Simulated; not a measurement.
# AlH4 (doublet): from Hartree-Fock to the top rungs at distance Al1–H4 along a hydrogen transfer = 1.871 Å, cc-pVDZ, part 2 of 2

Gaussian basis; cc-pVDZ, core rule «outside noble gas», up to 5 orbitals frozen. The steps go on from the part before.

### 13 CASSCF and MRCISD+Q, 7 electrons in 8 orbitals

Contents of in.yaml:

```yaml
crystal:
  periodic: [false, false, false]
  atoms:
    - {symbol: Al, position_ang: [-0.106671, 0.000000, 0.000000]}
    - {symbol: H, position_ang: [-0.899595, 1.373384, 0.000000]}
    - {symbol: H, position_ang: [-0.899594, -1.373384, 0.000000]}
    - {symbol: H, position_ang: [1.764329, 0.000000, 0.000000]}
    - {symbol: H, position_ang: [2.890329, 0.000000, 0.000000]}
basis:
  gaussian: {orbitals: cc-pVDZ}
magnetization: {spin_polarized: false, initial_magnetization: 1}
correlation: {method: fic_mrcisd_q, electrons: outside_noble_gas, active_space: {window: {electrons: 7, orbitals: 8}, shells: [{species: Al, l: s, shell: 3}, {species: Al, l: p, shell: 3}, {species: H, l: s, shell: 1}]}}
```

The run is started by

```bash
dft run in.yaml --threads 1 --pin off --events-out ev --progress --plain --max-ram 2816MiB --backend cpu
```

Log (excerpt; [...] marks lines left out):

```text
Functional definition: HF
  name "HF"
  cite "Fock, Z. Phys. 61, 126 (1930) doi:10.1007/BF01340294"
  parent pbe
[...]
678 factors; integrals over basis functions are off by at most 2.2e-7 eV
[...]
mean field -6642.37724125 eV, -244.1028612511 hartree, gradient 2.8e-6 eV, S^2 0.750000; 0 other end points of the search recorded, 0 dependent functions left out
reference -6642.37724125 eV, -244.1028612511 hartree; 9, 8 occupied and 29, 30 virtual orbitals, 678 factors
state -6643.92052794 eV, -244.1595759905 hartree
contracted CI cycle   1: correlation 0.00000000 eV, 0.0000000000 hartree, residual 1.01e1 eV
contracted CI cycle   2: correlation -1.68149460 eV, -0.0617937869 hartree, residual 2.11e0 eV
contracted CI cycle   3: correlation -1.76423720 eV, -0.0648345212 hartree, residual 5.36e-1 eV
contracted CI cycle   4: correlation -1.76908360 eV, -0.0650126232 hartree, residual 1.15e-1 eV
contracted CI cycle   5: correlation -1.76930951 eV, -0.0650209251 hartree, residual 2.86e-2 eV
contracted CI cycle   6: correlation -1.76932410 eV, -0.0650214615 hartree, residual 7.64e-3 eV
contracted CI cycle   7: correlation -1.76932514 eV, -0.0650214998 hartree, residual 2.07e-3 eV
contracted CI cycle   8: correlation -1.76932522 eV, -0.0650215027 hartree, residual 5.94e-4 eV
state -6643.92052794 eV, -244.1595759905 hartree; corrected -6645.75848661 eV, -244.2271197259 hartree
Total energy: -6645.75848661 eV, -244.2271197259 hartree
Checks for a lower state left out: starts, orbital_swaps
```

It took 3.2 s on 1 thread of AMD EPYC 7R13, shared host; peak memory 0.26 GiB.

From the report: 990 determinants; active occupations 1.98, 1.97, 1.95, 1.00, 0.05, 0.02, 0.02, 0.01.

### 14 CASSCF and NEVPT2, 7 electrons in 8 orbitals

Edit in.yaml of step 13 so:

```diff
@@ -11,2 +11,2 @@
 magnetization: {spin_polarized: false, initial_magnetization: 1}
-correlation: {method: fic_mrcisd_q, electrons: outside_noble_gas, active_space: {window: {electrons: 7, orbitals: 8}, shells: [{species: Al, l: s, shell: 3}, {species: Al, l: p, shell: 3}, {species: H, l: s, shell: 1}]}}
+correlation: {method: sc_nevpt2, electrons: outside_noble_gas, active_space: {window: {electrons: 7, orbitals: 8}, shells: [{species: Al, l: s, shell: 3}, {species: Al, l: p, shell: 3}, {species: H, l: s, shell: 1}]}}
```

Same command.

Log:

```text
Functional definition: HF
  name "HF"
  cite "Fock, Z. Phys. 61, 126 (1930) doi:10.1007/BF01340294"
  parent pbe
  exchange = exact_x
  correlation = 0
678 factors; integrals over basis functions are off by at most 2.2e-7 eV
mean field evaluation 1: about -6641.7138 eV, gradient 7.7e0 eV
mean field evaluation 2: about -6641.7306 eV, gradient 7.7e0 eV
mean field evaluation 4: about -6642.3435 eV, gradient 8.0e-1 eV
mean field evaluation 8: about -6642.3709 eV, gradient 3.0e-1 eV
mean field evaluation 16: about -6642.3772 eV, gradient 2.8e-6 eV
mean field -6642.37724125 eV, -244.1028612511 hartree, gradient 2.8e-6 eV, S^2 0.750000; 0 other end points of the search recorded, 0 dependent functions left out
reference -6642.37724125 eV, -244.1028612511 hartree; 9, 8 occupied and 29, 30 virtual orbitals, 678 factors
state -6643.92052794 eV, -244.1595759905 hartree
state -6643.92052794 eV, -244.1595759905 hartree; corrected -6645.16618796 eV, -244.2053531521 hartree
Total energy: -6645.16618796 eV, -244.2053531521 hartree
Checks for a lower state left out: starts, orbital_swaps
```

It took 2.3 s on 1 thread of AMD EPYC 7R13, shared host.

From the report: 990 determinants; active occupations 1.98, 1.97, 1.95, 1.00, 0.05, 0.02, 0.02, 0.01.

### 15 Full CI

Edit in.yaml of step 14 so:

```diff
@@ -11,2 +11,2 @@
 magnetization: {spin_polarized: false, initial_magnetization: 1}
-correlation: {method: sc_nevpt2, electrons: outside_noble_gas, active_space: {window: {electrons: 7, orbitals: 8}, shells: [{species: Al, l: s, shell: 3}, {species: Al, l: p, shell: 3}, {species: H, l: s, shell: 1}]}}
+correlation: {method: fci, electrons: outside_noble_gas}
```

The run is started by

```bash
dft run in.yaml --threads 2 --pin off --events-out ev --progress --plain --max-ram 16896MiB --backend cuda --devices 0, --max-vram 18GiB
```

Log:

```text
Functional definition: HF
  name "HF"
  cite "Fock, Z. Phys. 61, 126 (1930) doi:10.1007/BF01340294"
  parent pbe
  exchange = exact_x
  correlation = 0
678 factors; integrals over basis functions are off by at most 2.2e-7 eV
mean field evaluation 1: about -6641.7138 eV, gradient 7.7e0 eV
mean field evaluation 2: about -6641.7306 eV, gradient 7.7e0 eV
mean field evaluation 4: about -6642.3436 eV, gradient 8.0e-1 eV
mean field evaluation 8: about -6642.3709 eV, gradient 3.0e-1 eV
mean field evaluation 16: about -6642.3772 eV, gradient 2.8e-6 eV
mean field -6642.37724125 eV, -244.1028612511 hartree, gradient 2.8e-6 eV, S^2 0.750000; 0 other end points of the search recorded, 0 dependent functions left out
5 core orbitals not correlated: weight in the atoms' cores, before any rotation towards them, 1.000 or more for the frozen orbitals, at most 0.000 for the correlated occupied ones
reference -6642.37724125 eV, -244.1028612511 hartree; 4, 3 occupied and 29, 30 virtual orbitals, 678 factors
state -6645.76677358 eV, -244.2274242664 hartree
Total energy: -6645.76677358 eV, -244.2274242664 hartree
```

Wall time 9 s (1 × H100 (card shared with other runs) with 2 threads of AMD EPYC 7R13, shared host); peak host memory 0.89 GiB.

From the report: 55,991,320 determinants, symmetry A1.

### 16 Natural occupations

Natural occupations of the FCI state about the gap (report; correlated orbitals 1 to 10): 1.957, 1.949, 1.941, 0.992, 0.042, 0.022, 0.019, 0.014, 0.009, 0.008. The count of effectively unpaired electrons, Σ n²(2 − n)², is 1.04; a single determinant of this spin has 1.

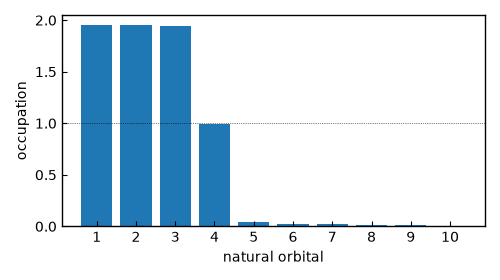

Natural occupations of the FCI state.

### 17 All levels against the top one

The yardstick is full CI for this spin, exact in this basis with these frozen cores. Rows without a time come out of other runs: HF, MP2 and CCSD of CCSD(T), CCSDT of CCSDT(Q), CASSCF and MRCISD of the multireference runs. The times of RCCSD(T), UCCSD(T) include forces.

Differences are taken before rounding.

```tsv
method	energy from the lowest RHF (meV)	from FCI (meV)	time
RHF	0.0	+3389.6	
UHF	-230.1	+3159.4	
RMP2	-2523.6	+866.0	
UMP2	-2519.9	+869.7	
CISD	-3171.0	+218.6	0.58 s
RCCSD	-3321.0	+68.6	
UCCSD	-3324.8	+64.7	
RCCSD(T)	-3370.4	+19.2	1.5 s
UCCSD(T)	-3370.1	+19.5	1.3 s
BCCD(T)	-3371.0	+18.6	0.88 s
RCCSDT	-3387.5	+2.0	
UCCSDT	-3387.8	+1.8	
RCCSDT(Q)	-3389.0	+0.6	4.6 s
UCCSDT(Q)	-3389.1	+0.5	4.2 s
RCCSDTQ	-3389.5	0.0	9 s (GPU)
UCCSDTQ	-3389.7	-0.1	9.5 s (GPU)
CASSCF pair	-688.1	+2701.5	
NEVPT2 pair	-2644.3	+745.3	0.36 s
MRCISD pair	-3243.0	+146.5	
MRCISD+Q pair	-3397.6	-8.1	0.49 s
CASSCF valence	-1543.3	+1846.2	
NEVPT2 valence	-2789.0	+600.6	2.3 s
MRCISD valence	-3312.7	+76.9	
MRCISD+Q valence	-3381.3	+8.3	3.2 s
FCI	-3389.6	0	9 s (GPU)
```

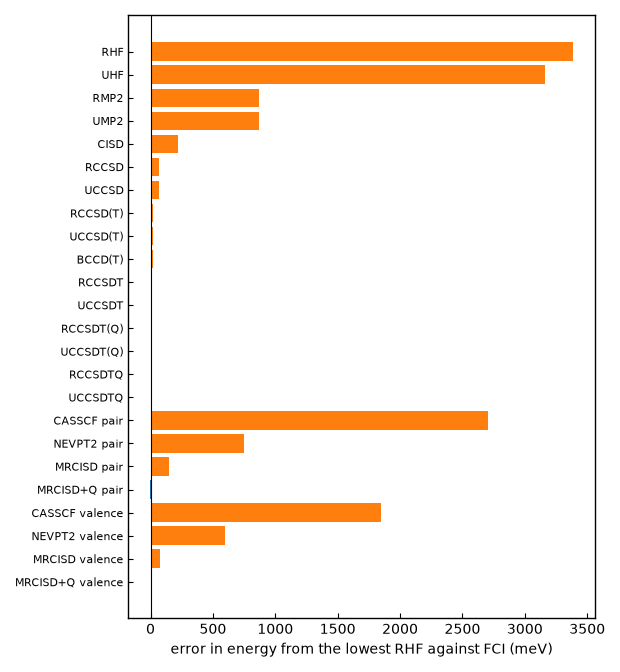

Error of each method against FCI.

Some runs used a GPU and others CPU threads alone; cost is compared among the CPU runs only.

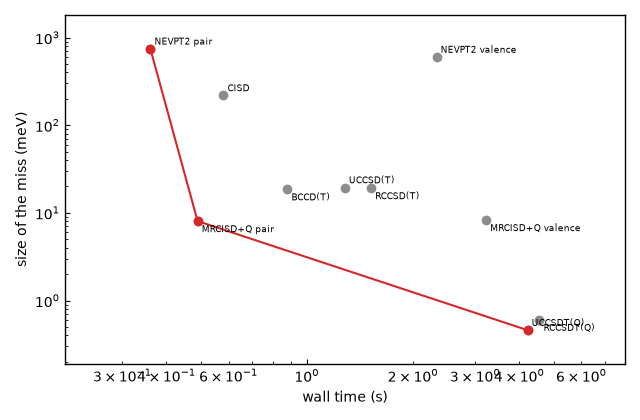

Accuracy for the time spent; red marks the levels that beat every quicker one drawn. Times are from a shared host.

### 18 Outcome

This closing draws on all 2 parts.

| quantity | value |
| --- | --- |
| FCI below the RHF energy | -3.3896 eV |
| RMP2 from FCI | +866.0 meV |
| UMP2 from FCI | +869.7 meV |
| RCCSD from FCI | +68.6 meV |
| RCCSD(T) from FCI | +19.2 meV |
| UCCSD(T) from FCI | +19.5 meV |
| RCCSDT(Q) from FCI | +0.6 meV |
| UCCSDT(Q) from FCI | +0.5 meV |
| NEVPT2 pair from FCI | +745.3 meV |
| MRCISD+Q pair from FCI | -8.1 meV |
| NEVPT2 valence from FCI | +600.6 meV |
| levels within 1 kcal/mol (43 meV) | RCCSD(T), UCCSD(T), BCCD(T), RCCSDT, UCCSDT, RCCSDT(Q), UCCSDT(Q), RCCSDTQ, UCCSDTQ, MRCISD+Q pair, MRCISD+Q valence |
| T1 diagnostic | 0.032 |
| effectively unpaired electrons | 1.04 |

In words: RCCSD(T) misses by +19.2 meV, 0.6 % of the correlation energy. MRCISD+Q pair falls below full CI: the +Q correction isn't variational, and the cores differ from full CI's. One determinant dominates. Of the multireference levels listed MRCISD+Q pair comes nearest in total energy (-8.1 meV), which doesn't show that its space is the better one. These misses are within one basis, not against nature; the frozen cores of restricted and unrestricted runs differ, which can shift their rows.

UCCSDT(Q) reaches 0.5 meV from the reference in 4.2 s; the quickest level in the cost chart, NEVPT2 pair, takes 0.36 s and misses by 745.3 meV.
